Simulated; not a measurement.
# SiC: one crystal, several gaps

Moissanite 3C (SiC) (space group F4̄3m, No. 216); a = 4.358 Å. Every run used the same cell, in Quantum ESPRESSO.

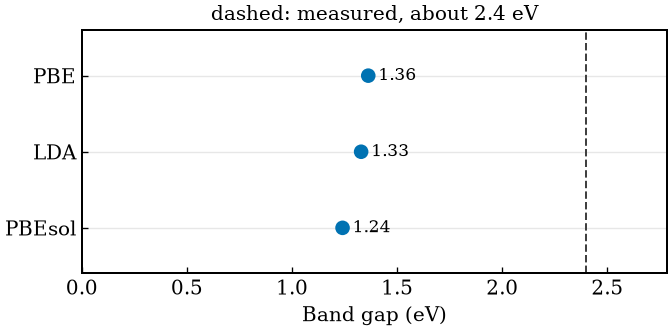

PBEsol gives the smallest gap, 1.24 eV, and PBE the largest, 1.36 eV. Beside the measured gap of about 2.4 eV, PBEsol lies 48 % too low and PBE 43 % too low. All place the valence top at Γ and the conduction bottom at X.

Values given without a source come from calculations.

Measured cost of this study's runs, whether or not they are used above (SiC, 2 atoms), on shared hosts:

| program | run | level | k-mesh | cutoff | dense mesh | hardware | runs | wall time |
| --- | --- | --- | --- | --- | --- | --- | --- | --- |
| Quantum ESPRESSO's pw.x | SCF | PBE | 8×8×8 to 10×10×10 | 45 Ry to 82 Ry | – | 8 MPI ranks of Arm Neoverse N1 | 10 | 2.2 to 7.3 s each |
| Quantum ESPRESSO's pw.x | states at fixed density | PBE | 22×22×22 to 24×24×24 | 45 Ry to 82 Ry | 22×22×22 to 24×24×24 | 8 MPI ranks of Arm Neoverse N1 | 5 | 7.1 to 27 s each |
| Quantum ESPRESSO's pw.x | bands at fixed density | PBE | – | 45 Ry to 82 Ry | – | 8 MPI ranks of Arm Neoverse N1 | 11 | 1.5 to 9.8 s each |
| BoltzTraP2 | BoltzTraP2 interpolation and integration | PBE | – | – | 22×22×22 to 24×24×24 | 8 threads of Arm Neoverse N1 | 4 | 11 to 14 s each |
| Quantum ESPRESSO's pw.x | relaxation of atoms | PBE | 8×8×8 | 82 Ry | – | 8 MPI ranks of Arm Neoverse N1 | 2 | 12 s each |
| Quantum ESPRESSO's ph.x | phonons by linear response | PBE | 10×10×10 | 82 Ry | – | 8 MPI ranks of Arm Neoverse N1 | 1 | 38 s |
| Quantum ESPRESSO's dynmat.x | zone-centre modes, IR and Raman | PBE | 10×10×10 | 82 Ry | – | 1 thread of Arm Neoverse N1 | 2 | 0.49 s each |
| Quantum ESPRESSO's pw.x | SCF | PBE, spin-orbit | 10×10×10 | 82 Ry | – | 8 MPI ranks of Arm Neoverse N1 | 1 | 22 s |
| Quantum ESPRESSO's pw.x | states at fixed density | PBE, spin-orbit | 20×20×20 | 82 Ry | 20×20×20 | 8 MPI ranks of Arm Neoverse N1 | 1 | 79 s |
| Quantum ESPRESSO's pw.x | bands at fixed density | PBE, spin-orbit | – | 82 Ry | – | 8 MPI ranks of Arm Neoverse N1 | 1 | 45 s |
| Quantum ESPRESSO's pw.x | cell relaxation | PBE | 10×10×10 | 82 Ry | – | 8 MPI ranks of Arm Neoverse N1 | 1 | 21 s |

Each time is that of one step. Some steps read the files of earlier runs, which need not all be listed here.

[This study's Quantum ESPRESSO runs used version 7.5.]
